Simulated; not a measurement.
# BH8NSSi2: inputs that go wrong

Aim: try 3 inputs for BH8NSSi2 as typed, read how each ends, and find what has to change.

Program: an electronic-structure code, Gaussian basis. Level of theory: the settings change from run to run. These are calculated values, not measurements.

## (1) The relaxed structure

An earlier PBE0-D4 in a triple-zeta def2 set relaxation fixed the geometry.

13 atoms, charge 0, spin multiplicity 1.

Atoms are counted from 1 here; the program's logs count them from 0.

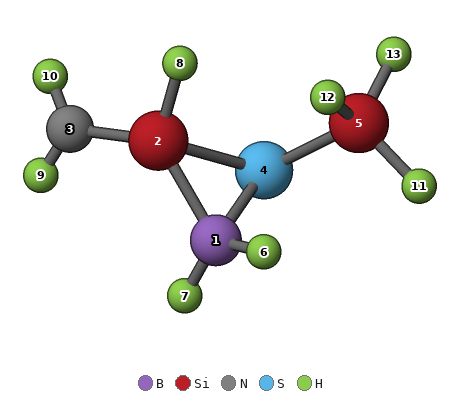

The geometry (boron purple, silicon red, nitrogen grey, sulfur blue, hydrogen green); atoms are numbered from 1 in the order of the file.

## (2) Attempt 1

in.yaml reads:

```yaml
crystal:
  periodic: [false, false, false]
  atoms:
    - {symbol: B, position_ang: [-0.929647, 1.152262, -0.223074]}
    - {symbol: Si, position_ang: [0.395479, 0.456469, 1.013884]}
    - {symbol: N, position_ang: [1.710644, 1.350395, 1.593713]}
    - {symbol: S, position_ang: [0.440451, 0.021308, -1.266674]}
    - {symbol: Si, position_ang: [-0.714230, -1.781890, -1.293803]}
    - {symbol: H, position_ang: [-2.016555, 0.652840, -0.288059]}
    - {symbol: H, position_ang: [-0.782544, 2.292526, -0.561610]}
    - {symbol: H, position_ang: [0.456202, -0.883891, 1.641289]}
    - {symbol: H, position_ang: [1.816048, 2.327799, 1.378827]}
    - {symbol: H, position_ang: [2.560139, 0.931773, 1.933217]}
    - {symbol: H, position_ang: [-1.822725, -1.609638, -2.262328]}
    - {symbol: H, position_ang: [-1.259672, -2.043168, 0.061267]}
    - {symbol: H, position_ang: [0.166809, -2.901483, -1.711949]}
basis:
  gaussian: {orbitals: def2-TZVPP}
magnetization: {spin_polarized: true, initial_magnetization: 2}
hamiltonian: {xc: {name: HF}}
correlation: {method: mp2, frozen_orbitals: {B: 9}}
```

Launch:

```
> dft run in.yaml --threads 4 --pin off --events-out ev --progress --plain --max-ram 10444MiB
```

What it wrote:

```text
Functional definition: HF
  name "HF"
  cite "Fock, Z. Phys. 61, 126 (1930) doi:10.1007/BF01340294"
  parent pbe
  exchange = exact_x
  correlation = 0
Error: "frozen_orbitals" has no count for Si
```

It took 0.05 s on 4 threads of Intel Xeon 6975P-C, shared host.

What is wrong: The program refused the input. Frozen orbitals are typed for one element alone, and the program wants a count for each. It also asks for charge 0 and multiplicity 3, another species or state than the molecule above. Fix: leave frozen_orbitals out, or give every element a count that its core really has, and set charge and spin to those of the species named.

## (3) Attempt 2

in.yaml reads:

```yaml
crystal:
  periodic: [false, false, false]
  atoms:
    - {symbol: B, position_ang: [-0.929647, 1.152262, -0.223074]}
    - {symbol: Si, position_ang: [0.395479, 0.456469, 1.013884]}
    - {symbol: N, position_ang: [1.710644, 1.350395, 1.593713]}
    - {symbol: S, position_ang: [0.440451, 0.021308, -1.266674]}
    - {symbol: Si, position_ang: [-0.714230, -1.781890, -1.293803]}
    - {symbol: H, position_ang: [-2.016555, 0.652840, -0.288059]}
    - {symbol: H, position_ang: [-0.782544, 2.292526, -0.561610]}
    - {symbol: H, position_ang: [0.456202, -0.883891, 1.641289]}
    - {symbol: H, position_ang: [1.816048, 2.327799, 1.378827]}
    - {symbol: H, position_ang: [2.560139, 0.931773, 1.933217]}
    - {symbol: H, position_ang: [-1.822725, -1.609638, -2.262328]}
    - {symbol: H, position_ang: [-1.259672, -2.043168, 0.061267]}
    - {symbol: H, position_ang: [0.166809, -2.901483, -1.711949]}
basis:
  gaussian: {orbitals: "6-31G*", final_grid: {core_spheres: 1, valence_spheres: 1, degree: 3}}
hamiltonian: {xc: {name: wB97M-V}}
accuracy: high
scf: {lower_state_search: full}
output: {forces: true}
```

The command is unchanged.

What it wrote, shortened:

```text
Functional definition: wB97M-V
  name "wB97M-V"
  cite "Mardirossian & Head-Gordon, J. Chem. Phys. 144, 214110 (2016) doi:10.1063/1.4952647"
  cite "Becke, J. Chem. Phys. 107, 8554 (1997) doi:10.1063/1.475007"
  cite "Vydrov & Van Voorhis, J. Chem. Phys. 133, 244103 (2010) doi:10.1063/1.3521275"
  # Of w^i u^j: cxij and so on, Table III.
[...]
  gx(w, u) = 1 - cx + cx01*u + cx10*w
  gss(w, u) = css00 + css04*u^4 + css10*w + css20*w^2 + css43*w^4*u^3
  gos(w, u) = cos00 + cos10*w + (cos20 + cos21*u)*w^2 + (cos60 + cos61*u)*w^6
[...]
      + integral(e_c_pw_mod_opposite_spin*gos(b97_w_opposite, b97_u_opposite)) + vv10(b, c)
2380 factors; integrals over basis functions are off by at most 6.9e-9 eV
485 factors; integrals over basis functions are off by at most 2.0e-9 eV
[...]
Atom 3 at     0.440451     0.021308    -1.266674 Å, force    -2.466978    -1.185992     1.401563 eV/Å
Atom 4 at    -0.714230    -1.781890    -1.293803 Å, force     1.593235     3.505084     0.437816 eV/Å
Atom 5 at    -2.016555     0.652840    -0.288059 Å, force     1.335099     0.936053     0.388162 eV/Å
Atom 6 at    -0.782544     2.292526    -0.561610 Å, force    -1.009551    -1.557513    -0.167648 eV/Å
Atom 7 at     0.456202    -0.883891     1.641289 Å, force    -0.180476     0.872930    -0.437475 eV/Å
Atom 8 at     1.816048     2.327799     1.378827 Å, force    -1.693130    -4.819002     0.138163 eV/Å
Atom 9 at     2.560139     0.931773     1.933217 Å, force    -4.603126     0.609232    -0.294692 eV/Å
Atom 10 at    -1.822725    -1.609638    -2.262328 Å, force    -0.549301     0.008204     0.139814 eV/Å
Atom 11 at    -1.259672    -2.043168     0.061267 Å, force     0.039347     0.338426     0.067535 eV/Å
Atom 12 at     0.166809    -2.901483    -1.711949 Å, force     0.695287    -1.179370    -0.462208 eV/Å
Dipole moment:     0.501843    -0.127915     0.376290 e Å
```

Run time: 29 s. Hardware: 4 threads of Intel Xeon 6975P-C, shared host.

Diagnosis: It ended without an error, which proves nothing about the input. The integration grid is far too coarse. Its energy carries the error of the grid. Cure: drop final_grid and take the default grid.

## (4) Attempt 3

in.yaml reads:

```yaml
crystal:
  periodic: [false, false, false]
  atoms:
    - {symbol: B, position_ang: [-1.756779, 2.177460, -0.421549]}
    - {symbol: Si, position_ang: [0.747348, 0.862603, 1.915963]}
    - {symbol: N, position_ang: [3.232650, 2.551877, 3.011681]}
    - {symbol: S, position_ang: [0.832333, 0.040266, -2.393667]}
    - {symbol: Si, position_ang: [-1.349699, -3.367286, -2.444935]}
    - {symbol: H, position_ang: [-3.810739, 1.233690, -0.544352]}
    - {symbol: H, position_ang: [-1.478794, 4.332247, -1.061289]}
    - {symbol: H, position_ang: [0.862097, -1.670313, 3.101588]}
    - {symbol: H, position_ang: [3.431835, 4.398904, 2.605607]}
    - {symbol: H, position_ang: [4.837963, 1.760797, 3.653251]}
    - {symbol: H, position_ang: [-3.444452, -3.041776, -4.275182]}
    - {symbol: H, position_ang: [-2.380436, -3.861030, 0.115777]}
    - {symbol: H, position_ang: [0.315224, -5.483011, -3.235116]}
basis:
  gaussian: {orbitals: STO-3G}
total_charge: 1
magnetization: {spin_polarized: true, initial_magnetization: 1}
hamiltonian: {xc: {name: B97}}
accuracy: high
output: {forces: true}
```

Same command.

What it wrote, shortened:

```text
Functional definition: B97
  name "B97"
  cite "Becke, J. Chem. Phys. 107, 8554 (1997) doi:10.1063/1.475007"
[...]
      + integral(e_c_pw_opposite_spin*poly(b97_u_opposite, cos0, cos1, cos2))
735 factors; integrals over basis functions are off by at most 3.7e-8 eV
[...]
mean field -28500.65091597 eV, -1047.3796027267 hartree, gradient 2.8e-8 eV, S^2 6.745921; 12 other end points of the search recorded, 0 dependent functions left out
[...]
reference -28500.65092211 eV, -1047.3796029526 hartree; 32, 31 occupied and 13, 14 virtual orbitals, 735 factors
Total energy: -28500.65092211 eV, -1047.3796029526 hartree
Atom 0 at    -1.756779     2.177460    -0.421549 Å, force    -1.894725     1.311237    -0.792644 eV/Å
Atom 1 at     0.747348     0.862603     1.915963 Å, force     0.296258    -0.663475     0.441459 eV/Å
[...]
Atom 3 at     0.832333     0.040266    -2.393667 Å, force    -0.174501    -0.193760     0.143853 eV/Å
Atom 4 at    -1.349699    -3.367286    -2.444935 Å, force    -0.784923    -0.016105     0.162040 eV/Å
Atom 5 at    -3.810739     1.233690    -0.544352 Å, force     2.216282     0.894947     0.159964 eV/Å
Atom 6 at    -1.478794     4.332247    -1.061289 Å, force    -0.196395    -2.266955     0.693337 eV/Å
Atom 7 at     0.862097    -1.670313     3.101588 Å, force    -0.042540     0.956412    -0.461198 eV/Å
Atom 8 at     3.431835     4.398904     2.605607 Å, force    -0.158459    -2.477953     0.584510 eV/Å
Atom 9 at     4.837963     1.760797     3.653251 Å, force    -2.078472     1.155801    -0.854459 eV/Å
Atom 10 at    -3.444452    -3.041776    -4.275182 Å, force     0.679787    -0.119806     0.557589 eV/Å
Atom 11 at    -2.380436    -3.861030     0.115777 Å, force     0.366219     0.147744    -0.831912 eV/Å
Atom 12 at     0.315224    -5.483011    -3.235116 Å, force    -0.147411     0.171786     0.069194 eV/Å
Dipole moment:    -0.078794    -0.852942    -0.143063 e Å
```

It took 67 s on 4 threads of Intel Xeon 6975P-C, shared host; peak memory 0.95 GiB.

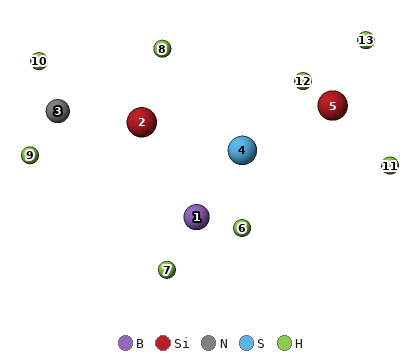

The geometry of this input.

**Diagnosis.** The run converged, but a converged run isn't a right one. The coordinates are in bohr but typed as ångström. The shortest distance is 1.90 Å (N3–H10), against 1.01 Å in the relaxed molecule. It also asks for charge 1 and multiplicity 2, another species or state than the molecule above. Its energy is no property of the relaxed molecule. Cure: take the coordinates from the file in ångström, and set charge and spin to those of the species named.

## (5) Summary

| attempt | level | ended | cause | time |
| --- | --- | --- | --- | --- |
| 1 | MP2/def2-TZVPP | refused | frozen orbitals are typed for one element alone, and the program wants a count for each | 0.05 s |
| 2 | wB97M-V/6-31G* | converged | the integration grid is far too coarse | 29 s |
| 3 | B97/STO-3G | converged | the coordinates are in bohr but typed as ångström | 67 s |

In words: 1 refused, 2 converged. A refusal costs next to no computing time. The dangerous case is the input that converges on a wrong geometry, charge, spin, basis or grid: often only a look at the input shows it.
